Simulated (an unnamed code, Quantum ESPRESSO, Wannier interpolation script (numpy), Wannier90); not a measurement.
## SnAs: intrinsic spin Hall effect

How well does SnAs turn a charge current into a spin current?

Main program and level: unnamed code; PBE, plane waves, spinors with spin–orbit coupling; Wannier interpolation.

The database entry behind the starting cell differs from later determinations by our own check (an axis about 0.7 % short against later determinations), so it need not match the best structure at ambient conditions.

### 1. Starting point

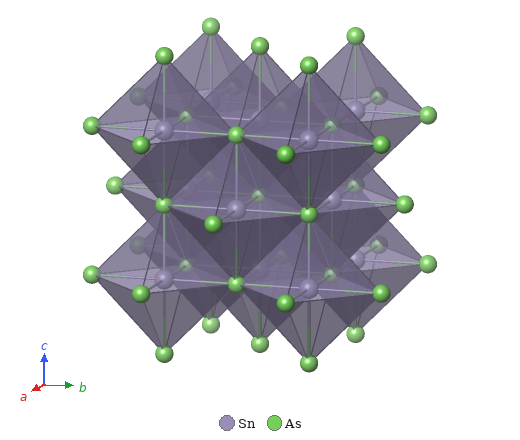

The cell as given, slightly off an axis (tin purple, arsenic green). This picture shows the conventional cell, with its axes. Some periodic images of atoms are drawn too.

Structure file:

```cif
data_structure
_symmetry_space_group_name_H-M 'Fm-3m'
_symmetry_Int_Tables_number 225
_cell_length_a 5.6810
_cell_length_b 5.6810
_cell_length_c 5.6810
_cell_angle_alpha 90.000
_cell_angle_beta 90.000
_cell_angle_gamma 90.000
_cell_volume 183.35
loop_
_atom_site_label
_atom_site_type_symbol
_atom_site_symmetry_multiplicity
_atom_site_Wyckoff_symbol
_atom_site_fract_x
_atom_site_fract_y
_atom_site_fract_z
_atom_site_occupancy
Sn1 Sn 4 a 0.00000 0.00000 0.00000 1
As1 As 4 b 0.50000 0.00000 0.00000 1
```

The cell is taken from the Crystallography Open Database. 

### 2. SCF on spinors

A spin Hall current needs spin–orbit coupling here, so the states are spinors from the start. The run fixes the density and the energy scale for the windows of the Wannier step. A path through the zone is solved too, as a test for the model.

input.yaml

```yaml
crystal:
  lattice:
    - [0.0, 2.8405, 2.8405]
    - [2.8405, 0.0, 2.8405]
    - [2.8405, 2.8405, 0.0]
  atoms:
    - { symbol: Sn, position: [0.0, 0.0, 0.0] }
    - { symbol: As, position: [0.5, 0.5, 0.5] }
kpoints:
  mp_grid: { grid: [6, 6, 6] }
  band_path:
    path:
      - [0.0, 0.0, 0.0]
      - [0.5, 0.0, 0.5]
      - [0.625, 0.25, 0.625]
      - [0.375, 0.375, 0.75]
      - [0.0, 0.0, 0.0]
      - [0.5, 0.5, 0.5]
    npoints: 15
scf:
  occupations: { method: fermi_dirac, width: 0.05 }
  n_extra_bands: 9
  max_iter: 120
hamiltonian:
  xc: pbe
  pseudopotentials: { kind: nc_fr }
magnetization:
  noncollinear: true
  spin_orbit: true
basis:
  ecutwfc: 910.0
output:
  write_bands: true
  eigenvalues: true
checkpoint:
  write: ck
```

Run with:

```
$ dft run input.yaml --threads 2 --pin off --max-ram 6144MiB --backend cpu --events-out ev --progress --plain --runs-dir out
```

Numbers of over 12 decimals in the logs are rounded to 6 here.

What it wrote:

```text
Warning: basis.ecutwfc = 910 eV is below the records' recommended 1142.878222 eV, and the density's cutoff is lower with it unless basis.ecutrho_ratio is high enough to keep the records' density cutoff: compare with a run at a higher cutoff
scf.n_extra_bands = 9 over 29 filled bands (N_el = 29.0): the run solves 38 bands
Engine: dft, aarch64-unknown-linux-gnu
Pseudopotentials: kind: nc_fr
Pseudopotential: Sn, nc_fr, valence charge 14, recommended cutoff 979.609905 eV (normal), Sn.nc_fr.paw (PseudoDojo's, or run here from an input of PseudoDojo's: the run reads no file of this project's for it)
Pseudopotential: As, nc_fr, valence charge 15, recommended cutoff 1142.878222 eV (normal), As.nc_fr.paw (PseudoDojo's, or run here from an input of PseudoDojo's: the run reads no file of this project's for it)
Functional definition: PBE
  parameter kappa = 0.804
  parameter beta = 0.066725
  exchange = pbe_x(kappa = kappa, mu = beta*pi^2/3)
  correlation = pbe_c(beta = beta)
non-collinear run that drives no moment, with spin-orbit: no starting moment large enough to seed its density (crystal.atoms[].spin), no starting occupations that ask for one, no magnetisation constraint and no magnetic field, so the semilocal B_xc is pinned to zero
Crystal: 2 atoms, lattice volume = 45.837 Å³
Basis set: ecut = 910 eV, 2837 PW (Γ)
Bands: 38, of which v1, the nominal top of the filled ones, is band 29 counted from 1 (28 counted from 0)
Symmetry: 48 space group operations + 48 with time reversal
Magnetic group: BNS 225.117 (UNI 1619), of the structure as read, at distance tolerance 3.6e-5 Å
k-points: 16 of 216
Projection manifold: j_resolved (fully-relativistic pseudo-atomic orbitals)
Non-local potential: Sn, projectors of the file, l = 0: 2, l = 1: 4, l = 2: 4, l = 3: 4
Non-local potential: As, projectors of the file, l = 0: 2, l = 1: 4, l = 2: 4
Initial density: superposition of atomic densities (chi_scale 0.1, normalization cell, long waves kept (reshape's long-wave potential 0.00 eV rms))
Initial wavefunctions: pseudopotential atomic-orbital guess
Functional: x = pbe(κ = 0.804, μ = 0.219515), c = pbe(β = 0.066725)
SCF iter   1: F=—  HF=-5029.552384 eV  |F-HF|=—  |Δ(HF+E_count)|=         —  Δρ=2.37e-2  dr2=1.59e-1  dr2_m=0.00e0 (ungated)  ethr=3.10e-3  |M|=0.00e0 ∫|m|=0.00e0 μB  |m|>n=0.0e0 m-floor=0.0e0 τ_xc=0.0e0  β_m=0.30  ⟨swp⟩=8.4  Hψ=1523  notcnv=0  defer=2
preconditioner: auto → none  [insulator: Δε(μ)=0.256 eV  Ē_g=18.421 eV  σ=0.050 eV  W_gap=0.84  n_scr=14 (ndim 8)  ℏωp=23.9 eV  f_vac=0.000  D(μ)=0.62/eV (n_scr^D=0)  ε∞_Penn≈2.7]
SCF iter   2: F=—  HF=-5029.531628 eV  |F-HF|=—  |Δ(HF+E_count)|=   2.08e-2  Δρ=1.50e-2  dr2=6.46e-2  dr2_m=0.00e0 (ungated)  ethr=5.47e-4  |M|=0.00e0 ∫|m|=0.00e0 μB  |m|>n=0.0e0 m-floor=0.0e0 τ_xc=0.0e0  β_m=0.56  ⟨swp⟩=1.6  Hψ=384  notcnv=0  defer=12
SCF iter   3: F=—  HF=-5029.526528 eV  |F-HF|=—  |Δ(HF+E_count)|=   5.10e-3  Δρ=3.12e-3  dr2=2.60e-3  dr2_m=0.00e0 (ungated)  ethr=2.23e-4  |M|=0.00e0 ∫|m|=0.00e0 μB  |m|>n=0.0e0 m-floor=0.0e0 τ_xc=0.0e0  β_m=0.56  ⟨swp⟩=2.0  Hψ=564  notcnv=0  defer=40
SCF iter   4: F=—  HF=-5029.526129 eV  |F-HF|=—  |Δ(HF+E_count)|=   3.99e-4  Δρ=1.31e-3  dr2=2.55e-4  dr2_m=0.00e0 (ungated)  ethr=8.95e-6  |M|=0.00e0 ∫|m|=0.00e0 μB  |m|>n=0.0e0 m-floor=0.0e0 τ_xc=0.0e0  β_m=0.67  ⟨swp⟩=2.0  Hψ=346  notcnv=0  defer=40
SCF iter   5: F=—  HF=-5029.526195 eV  |F-HF|=—  |Δ(HF+E_count)|=   6.58e-5  Δρ=2.43e-4  dr2=2.41e-5  dr2_m=0.00e0 (ungated)  ethr=8.79e-7  |M|=0.00e0 ∫|m|=0.00e0 μB  |m|>n=0.0e0 m-floor=0.0e0 τ_xc=0.0e0  β_m=0.76  ⟨swp⟩=2.4  Hψ=487  notcnv=0  defer=40
SCF iter   6: F=—  HF=-5029.526243 eV  |F-HF|=—  |Δ(HF+E_count)|=   4.75e-5  Δρ=2.24e-5  dr2=2.48e-7  dr2_m=0.00e0 (ungated)  ethr=8.30e-8  |M|=0.00e0 ∫|m|=0.00e0 μB  |m|>n=0.0e0 m-floor=0.0e0 τ_xc=0.0e0  β_m=0.81  ⟨swp⟩=2.0  Hψ=512  notcnv=0  defer=40
SCF iter   7: F=-5029.526243 eV  HF=-5029.526243 eV  |F-HF|=1.33e-10  |Δ(HF+E_count)|=   1.30e-8  Δρ=2.87e-6  dr2=2.48e-9  dr2_m=0.00e0 (ungated)  ethr=3.45e-10  |M|=0.00e0 ∫|m|=0.00e0 μB  |m|>n=0.0e0 m-floor=0.0e0 τ_xc=0.0e0  ⟨swp⟩=8.7  Hψ=1024  notcnv=0
SCF 1 converged in 7 iterations: F = -5029.526243 eV  dr2 = 2.48e-9
NSCF: frozen V_eff on 76 k-points
SCF converged after 7 iterations
Magnetization: |M| = 0.0000 μB,  M = (+0.0000, +0.0000, +0.0000) μB
Absolute magnetization: 0.0000 μB (∫|m|)
  site 0: m = (+0.0000, +0.0000, +0.0000) μB, |m| = 0.0000 μB  (R = 1.17 Å)
  site 1: m = (+0.0000, +0.0000, +0.0000) μB, |m| = 0.0000 μB  (R = 1.17 Å)
Free energy (F): -5029.526243 eV
Harris-Foulkes:  -5029.526243 eV  (|F-HF|=1.33e-10)
Internal energy: -5029.519547 eV  (E = F + TS)
E sigma→0 (E₀):  -5029.522895 eV
Entropy (-TS):   -0.006695 eV (-3.348 meV/atom)
Fermi energy:    11.485435 eV
--- Per-component energies (eV) ---
  E_band       = -280.132660
  E_kinetic    = 3351.712289
  E_local      = -2874.398371  (includes V_loc(G=0)·N_el)
  E_nonlocal   = -2488.792745
  E_hartree    = 1255.497895
  E_xc         = -1247.211757
  E_vxc        = -779.652136  (∫ρ·V_xc dr)
  E_ewald      = -3026.326858
  E_smearing   = -0.006695  (= −TS)
  E_closure    = 0.000000  (closes the sum)
  Σ components = -5029.526243   (vs F -5029.526243, Δ=0.00e0)
--- Band table (eV; the first three rows and the last of 16) ---
  k-point 0: bands = [... 25 lower, 10.3336, 10.7831, 10.7831, 10.7831, 10.7831, 16.8439, 16.8439, 17.6229, ... 5 higher]
  k-point 1: bands = [... 25 lower, 10.5217, 10.8168, 10.8168, 12.0604, 12.0604, 15.4756, 15.4756, 15.9854, ... 5 higher]
  k-point 2: bands = [... 25 lower, 10.7619, 11.0014, 11.0014, 12.6401, 12.6401, 13.7721, 13.7721, 14.1554, ... 5 higher]
  k-point 15: bands = [... 25 lower, 6.2661, 7.4759, 7.4759, 11.0964, 11.0964, 15.8131, 15.8131, 16.1835, ... 5 higher]
```

The job ended after 26 s (2 threads of Arm Neoverse V1, shared host; peak memory 0.62 GiB).

This step gave:

```yaml
fermi_energy: 11.49 eV
```

The run, held to time reversal, converged; its Fermi energy lies at 11.49 eV on this program's zero.

The cutoff lies under the one recommended for these potentials, to save time; total energies need not be converged at it.

### 3. Overlaps and projections

Hall sums need up to millions of k-points, far too many to solve directly. Wannier functions carry the Hamiltonian from a coarse mesh to any point. States in the frozen window are kept exactly on the mesh, and the wide outer window gives the s and p orbitals states to project on.

Trial orbitals: Sn 5s, Sn 5p, As 4s and As 4p (16 spinor functions). The windows are counted from the Fermi energy of the run before: outer to 13.3 eV above it, frozen to 2.5 eV.

input.yaml, the sections that differ from step 2:

```yaml
kpoints:
  mp_grid: { grid: [6, 6, 6] }
checkpoint:
  read: ck
  post_process_only: true
output:
  wannier:
    kmesh: [4, 4, 4]
    projections:
      - { species: Sn, l: s, shell: 5 }
      - { species: Sn, l: p, shell: 5 }
      - { species: As, l: s, shell: 4 }
      - { species: As, l: p, shell: 4 }
    seedname: w
    disentanglement: { window: [-1.74, 24.75], frozen_window: [-1.74, 13.94] }
# crystal, scf, hamiltonian, magnetization, basis: as in step 2
```

What it wrote:

```text
[...]
Crystal: 2 atoms, lattice volume = 45.837 Å³
Basis set: ecut = 910 eV, 2837 PW (Γ)
Bands: 38, of which v1, the nominal top of the filled ones, is band 29 counted from 1 (28 counted from 0)
[... 1 set-up line left out ...]
[...]
k-points: 16 of 216
Projection manifold: j_resolved (fully-relativistic pseudo-atomic orbitals)
[...]
Stability of the state it starts from, as read at its close in the noncollinear treatment: not read negative (Ritz values of 1 − χ₀K, real part plus size of imaginary part, from 0.95 to 1.1, by its mixing steps under the symmetry group of the SCF that read it)
[...]
NSCF: frozen V_eff on 16 k-points
SCF 1: post-processed at a frozen density
[...]
WARN: eigensolver did not converge in 2 slots of this pass, the one above among them; of largest residual over every band (k=0): 4 band(s) unlocked (lowest unlocked band 34, counted from 0; max residual 9.42e-5 eV among the unlocked bands, 9.42e-5 eV over every band); of lowest unlocked band (k=0): band 34
the Wannier pass solved 11 of the 64 points of its mesh, and has the states at the others by symmetry: states obtained by the crystal's operations at points that were solved too leave a residual of 5.45e-13 eV (read by the count's bands and the next), within 6.67e-6 eV
[...]
post-processed at a frozen density (a non-self-consistent diagonalisation pass)
Frozen density: held to its close (this run's Kohn–Sham map moves it by 1.007 times the closing residual that it is held to, a close tighter than 2.5e-8 e/Å³ being held as that figure; up to 4 times is held)
Magnetization: |M| = 0.0000 μB,  M = (+0.0000, +0.0000, +0.0000) μB
Absolute magnetization: 0.0000 μB (∫|m|)
  site 0: m = (+0.0000, +0.0000, +0.0000) μB, |m| = 0.0000 μB  (R = 1.17 Å)
  site 1: m = (+0.0000, +0.0000, +0.0000) μB, |m| = 0.0000 μB  (R = 1.17 Å)
Free energy (F): -5029.526243 eV
[...]
Internal energy: -5029.519547 eV  (E = F + TS)
E sigma→0 (E₀):  -5029.522895 eV
Entropy (-TS):   -0.006695 eV (-3.348 meV/atom)
Fermi energy:    11.485435 eV
[...]
--- Band table (eV; the first three rows and the last of 16) ---
  k-point 0: bands = [... 25 lower, 10.3336, 10.7831, 10.7831, 10.7831, 10.7831, 16.8439, 16.8439, 17.6229, ... 5 higher]
  k-point 1: bands = [... 25 lower, 10.5217, 10.8168, 10.8168, 12.0604, 12.0604, 15.4756, 15.4756, 15.9854, ... 5 higher]
  k-point 2: bands = [... 25 lower, 10.7619, 11.0014, 11.0014, 12.6401, 12.6401, 13.7721, 13.7721, 14.1554, ... 5 higher]
  k-point 15: bands = [... 25 lower, 6.2661, 7.4759, 7.4759, 11.0964, 11.0964, 15.8131, 15.8131, 16.1835, ... 5 higher]
```

Wall time 38 s (2 threads); peak memory 0.68 GiB.

The run warns that some states missed the solver's threshold; the test on the path below shows whether that reached the model.

The run wrote the overlaps, projections and energies for the next step.

### 4. Berry-phase sums

Now the model is summed over the zone. Several meshes show the convergence; the finer ones use the symmetry of the state to skip equivalent points.

A script picks the subspace from the projections, lowers the spread by a short descent, and takes spin and orbital operators from the orthonormalised projections. Pairs of states closer than 0.02 eV are damped in the spin and orbital sums (the key broadening serves the optics alone). Meshes are rounded to multiples of the Wannier mesh, and the results are averaged over the point group, which imposes its zeros and equalities. The tops of the windows are set anew from the energies on the Wannier mesh. 

berry.in

```
seed = w
model = projections
fermi_energy = 11.48543
temperature = 300
threads = 2
electrons = 9
meshes = 28 28 28  64 64 64  96 96 96
reduce_mesh = true
outer_window = -1.74 23.01
frozen_window = -1.74 14.19
subspace_iterations = 15
spread_steps = 150
start = atomic
broadening = 0.1
bands_file = bands.tsv
path = 0 0 0  0.5 0 0.5  0.625 0.25 0.625  0.375 0.375 0.75  0 0 0  0.5 0.5 0.5
check_window = 1.5
```

Run with:

```
$ python berry.py berry.in
```

What it wrote:

```text
Wannier interpolation of Berry-phase quantities

 bands 50, functions 16, k-points 64 (4 4 4), neighbours 8
 states in the outer window: 18 to 28; frozen: 10 to 14
 subspace: Omega_I = 22.9120 A^2 after 15 iterations; least singular value of the projections 4.28e-01; spread descent 15 steps; share on the trial orbitals 0.9975
 total spread 33.2350 A^2
   n      centre (A)                     spread (A^2)
   1    0.0000    0.0000    0.0000     1.5612
   2    0.0000    0.0000    0.0000     1.5612
   3    0.0000    0.0000    0.0000     2.6812
   4    0.0000    0.0000    0.0000     2.6812
   5    0.0000    0.0000    0.0000     2.6813
   6    0.0000    0.0000    0.0000     2.6813
[...]
sums are averaged over 96 operations of the point group (48 with time reversal)
 Fermi level of the model for 9 electrons at 300 K: 11.7826 eV (+297 meV from the typed one)

 bands on the path within 1.5 eV of the Fermi level: miss against the run's own, r.m.s. 23.5 meV, largest 75 meV (422 levels)
 model ready after 3 s

 anomalous Hall conductivity at the Fermi level (S/cm)
   mesh            T = 0: yz          zx          xy    |  T: yz          zx          xy       seconds   points summed
   28   28   28          0.0         0.0         0.0  |         0.0         0.0         0.0       6.0     21952
   64   64   64          0.0         0.0         0.0  |         0.0         0.0         0.0       3.1      9280
   96   96   96          0.0         0.0         0.0  |         0.0         0.0         0.0       7.1     26432
 mesh 28 28 28: spin Hall z:xy x:yz y:zx     121.4     121.4     121.4; orbital   -1035.9   -1035.9   -1035.9; Nernst   0.000   0.000   0.000
 mesh 64 64 64: spin Hall z:xy x:yz y:zx     121.5     121.5     121.5; orbital   -1035.3   -1035.3   -1035.3; Nernst   0.000   0.000   0.000
 mesh 96 96 96: spin Hall z:xy x:yz y:zx     121.5     121.5     121.5; orbital   -1035.5   -1035.5   -1035.5; Nernst   0.000   0.000   0.000
 largest part removed by the averaging on the shifted mesh 28 28 28 (noise of model and mesh): ahc 0, shc 1, ohc 3

 at the Fermi level, T = 300 K: states below 9.000, density of states 0.625 /eV a cell
[...]
plasma energies xx yy zz (eV):    8.721    8.721    8.721
[...]
spin Hall conductivity ((hbar/e) S/cm); rows current, columns field
   x         0.0        0.0        0.0
             0.0        0.0      121.5
             0.0     -121.5        0.0
   y         0.0        0.0     -121.5
             0.0        0.0        0.0
           121.5        0.0        0.0
   z         0.0      121.5        0.0
          -121.5        0.0        0.0
             0.0        0.0        0.0
 orbital (atom-centred) Hall conductivity ((hbar/e) S/cm); rows current, columns field
   x         0.0        0.0        0.0
             0.0        0.0    -1035.5
             0.0     1035.5        0.0
   y         0.0        0.0     1035.5
             0.0        0.0        0.0
         -1035.5        0.0        0.0
   z         0.0    -1035.5        0.0
          1035.5        0.0        0.0
             0.0        0.0        0.0
[...]
done after 19 s
```

Run time: 20 s. Hardware: 2 threads; peak memory 0.15 GiB.

The model's Fermi energy had to move by over 0.25 eV to hold the electrons, so its sums are not taken as properties.

This step gave:

- least singular value of the projections: 0.4280
- miss along the path near the Fermi energy, r.m.s.: 0.02354 eV
- miss along the path near the Fermi energy, largest: 0.07505 eV

### 5. What came out

```json
{
 "Hall conductivities": "none obtained"
}
```

No Hall value is taken from this chain: the model's Fermi energy moved too far, as told above.

[Logs and program files are shortened in this print: banners, set-up blocks, solver, clock and traceback lines can be left out without a mark of their own.]

[Logs are printed without paths, hosts, clocks, repeated set-up lines and the standing remarks that a program may print on its own settings, such as how far it seeks lower states.]

[Hosts, paths, dates, database ids (printed as entryN), source tags and the programs' standing remarks are cut or masked in the printed files.]

[Where a cell is said to come from a database of computed structures, the database is the Materials Project.]

[Lattice constants of own cells that a recipe calls measured were typed without a cited source.]

[This study's Quantum ESPRESSO runs used version 7.5.]
